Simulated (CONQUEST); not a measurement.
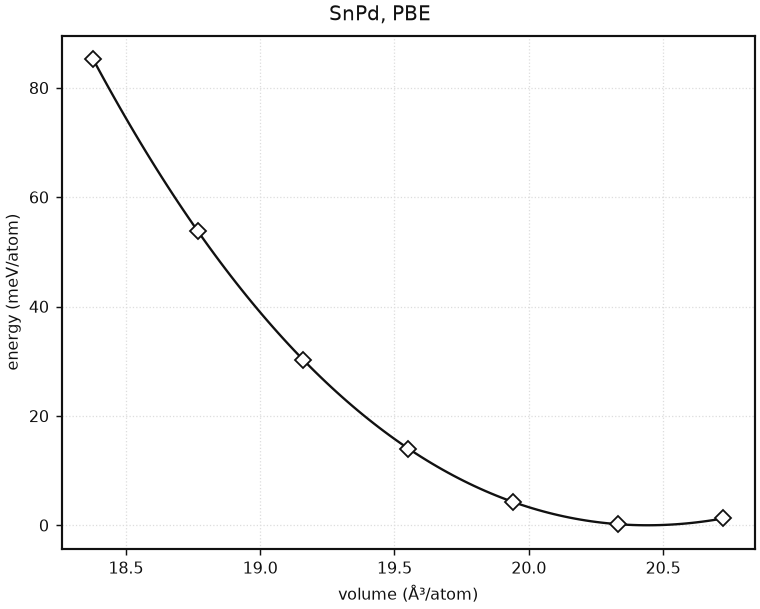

The figure shows the energy against volume for SnPd, space group Pnma (No. 62).

The given structure:
```yaml
crystal:
  lattice:
    - [4.00620, 0.00000, 0.00000]
    - [0.00000, 6.00460, 0.00000]
    - [0.00000, 0.00000, 6.50183]
  atoms:
    - { symbol: Sn, position: [0.25000, 0.69278, 0.90669] }
    - { symbol: Sn, position: [0.75000, 0.30722, 0.09331] }
    - { symbol: Sn, position: [0.25000, 0.19278, 0.59331] }
    - { symbol: Sn, position: [0.75000, 0.80722, 0.40669] }
    - { symbol: Pd, position: [0.25000, 0.50878, 0.30618] }
    - { symbol: Pd, position: [0.75000, 0.49122, 0.69382] }
    - { symbol: Pd, position: [0.25000, 0.00878, 0.19382] }
    - { symbol: Pd, position: [0.75000, 0.99122, 0.80618] }
```

Method: DFT in numerical atomic orbitals with pseudopotentials, no spin polarisation; energies at scaled volumes of the given cell, shape and fractions fixed, counted from the fit's minimum, third-order Birch-Murnaghan fit (CONQUEST 1.3). Level: PBE.

k mesh 5×3×3; occupations Fermi–Dirac; smearing width 0.05 eV; potentials PseudoDojo NC PBE; program settings basis DZP, grid points 40,60,64.

From this curve and the settings, what does the calculation give for the pressure at the same points?

The pressure falls from 14.62 GPa at volume 18.38 Å³/atom to −1.35 GPa at 20.72 Å³/atom, and changes sign near 20.46 Å³/atom.

| volume (Å³/atom) | pressure (GPa) |
| --- | --- |
| 18.38 | 14.62 |
| 18.77 | 11.23 |
| 19.16 | 8.09 |
| 19.55 | 5.26 |
| 19.94 | 2.76 |
| 20.33 | 0.65 |
| 20.72 | −1.35 |

Caveats: coarse k mesh; shape and atomic fractions are frozen while scaling, which makes layered, chain and framework solids too stiff.

Time and hardware: the PBE equation of state behind this took 6.6 min (wall time) on one thread of AMD EPYC 9R45 (Zen 5). The host was shared, so the time is rough.
